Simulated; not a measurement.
# SiN (quartet): trial inputs and their diagnosis at distance Si1–N2 = 1.516 Å

3 inputs are run for SiN (quartet) as typed; the log has to tell whether the result can be used and what must change.

Method: the settings change from run to run; program: unnamed code, Gaussian basis.

23 further runs of the same task are left out: 1 for a known fault of the program, 19 that didn't finish, 3 set aside as unsound or not needed.

## 1. The system

The geometry derives from a PBE0/def2-TZVP stationary point (not a proven minimum). One bond is set to the value named and the two fragments are kept rigid.

2 atoms, charge 0, spin multiplicity 4.

Atoms are counted from 1 here; the program's logs count them from 0.

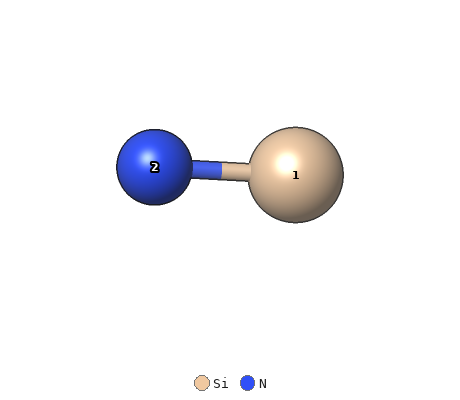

The structure; silicon light orange, nitrogen blue; atoms are numbered from 1 in the order of the file.

## 2. Attempt 1

in.yaml

```yaml
crystal:
  periodic: [false, false, false]
  atoms:
    - {symbol: Si, position_ang: [0.000000, 0.000000, 0.000000]}
    - {symbol: N, position_ang: [0.000000, 0.000000, 1.516000]}
basis:
  gaussian: {orbitals: def2-SVPD}
correlation: {method: fic_mrcisd_q, electrons: valence, active_space: {window: {electrons: 5, orbitals: 5}}}
accuracy: high
scf: {lower_state_search: off}
magnetization: {spin_polarized: true, initial_magnetization: 3}
```

Started as:

```
> dft run in.yaml --threads 1 --pin off --events-out ev --progress --plain --max-ram 2393MiB
```

What it wrote:

```text
Error: invalid value for `correlation.active_space`: it starts from restricted Hartree–Fock orbitals; set hamiltonian.xc: hf without magnetization.spin_polarized
```

Run time: 0.03 s. Hardware: 1 thread of Arm Neoverse V1, shared host.

What is wrong: The run was refused. An active space is asked on unrestricted orbitals. Cure: drop spin_polarized: true.

## 3. Attempt 2

in.yaml

```yaml
crystal:
  periodic: [false, false, false]
  atoms:
    - {symbol: Si, position_ang: [0.000000, 0.000000, 0.000000]}
    - {symbol: N, position_ang: [0.000000, 0.000000, 1.516000]}
basis:
  gaussian: {orbitals: 6-31G}
magnetization: {spin_polarized: false, initial_magnetization: 3}
correlation: {method: ccsd_t, frozen_orbitals: {Si: 20}}
scf: {lower_state_search: light}
```

The command is unchanged.

What it wrote:

```text
Functional definition: HF
  name "HF"
  cite "Fock, Z. Phys. 61, 126 (1930) doi:10.1007/BF01340294"
  parent pbe
  exchange = exact_x
  correlation = 0
Error: "frozen_orbitals" has no count for N
```

It took 0.03 s on 1 thread of Arm Neoverse V1, shared host.

Diagnosis: The run was refused. The frozen-orbital counts are incomplete or too large. Cure: leave frozen_orbitals out, or give each element a count that its core has.

## 4. Attempt 3

in.yaml

```yaml
crystal:
  periodic: [false, false, false]
  atoms:
    - {symbol: Si, position_ang: [0.000000, 0.000000, 0.000000]}
    - {symbol: N, position_ang: [0.000000, 0.000000, 1.516000]}
basis:
  gaussian: {orbitals: 6-31G}
magnetization: {spin_polarized: false, initial_magnetization: 3}
correlation: {active_space: {window: {electrons: 5, orbitals: 5}, states: [{multiplicity: 4, irrep: E1u, weights: [1]}]}}
```

The command is unchanged.

What it wrote:

```text
Functional definition: HF
  name "HF"
  cite "Fock, Z. Phys. 61, 126 (1930) doi:10.1007/BF01340294"
  parent pbe
  exchange = exact_x
  correlation = 0
462 factors; integrals over basis functions are off by at most 3.7e-8 eV
mean field evaluation 1: about -9333.6272 eV, gradient 1.5e1 eV
mean field evaluation 2: about -9333.7155 eV, gradient 1.5e1 eV
mean field evaluation 4: about -9334.8808 eV, gradient 2.1e0 eV
mean field evaluation 8: about -9335.1998 eV, gradient 1.6e0 eV
mean field evaluation 16: about -9335.3310 eV, gradient 1.6e-6 eV
mean field evaluation 32: about -9335.8262 eV, gradient 1.6e-4 eV
mean field evaluation 64: about -9329.6861 eV, gradient 2.8e1 eV
mean field evaluation 96: about -9333.1977 eV, gradient 2.4e-1 eV
mean field evaluation 128: about -9335.7566 eV, gradient 2.0e0 eV
mean field evaluation 160: about -9335.5556 eV, gradient 4.7e-1 eV
mean field evaluation 192: about -9335.7713 eV, gradient 8.7e-1 eV
mean field evaluation 224: about -9334.0617 eV, gradient 6.6e0 eV
mean field evaluation 256: about -9335.5155 eV, gradient 4.9e-1 eV
mean field evaluation 288: about -9335.3547 eV, gradient 5.7e-1 eV
mean field -9335.82615985 eV, -343.0852833241 hartree, gradient 3.2e-6 eV, S^2 3.750000; 18 other end points of the search recorded, 0 dependent functions left out
reference -9335.82615985 eV, -343.0852833241 hartree; 12, 9 occupied and 10, 13 virtual orbitals, 462 factors
Error: the irrep E1u is not accepted for these orbitals, which take A1, B1, B2, A2, or 1 to 4
```

Run time: 0.73 s. Hardware: 1 thread of Arm Neoverse V1, shared host.

Diagnosis: The run stopped with an error. The symmetry label isn't in the molecule's group. Fix: name an irrep that the log lists.

## 5. Summary

| attempt | level | ended | cause | time |
| --- | --- | --- | --- | --- |
| 1 | MRCISD+Q(5,5)/def2-SVPD | refused | an active space is asked on unrestricted orbitals | 0.03 s |
| 2 | CCSD(T) on ROHF/6-31G | refused | the frozen-orbital counts are incomplete or too large | 0.03 s |
| 3 | CASSCF(5,5)/6-31G | stopped by an error | the symmetry label isn't in the molecule's group | 0.73 s |

2 refused, 1 stopped by an error.
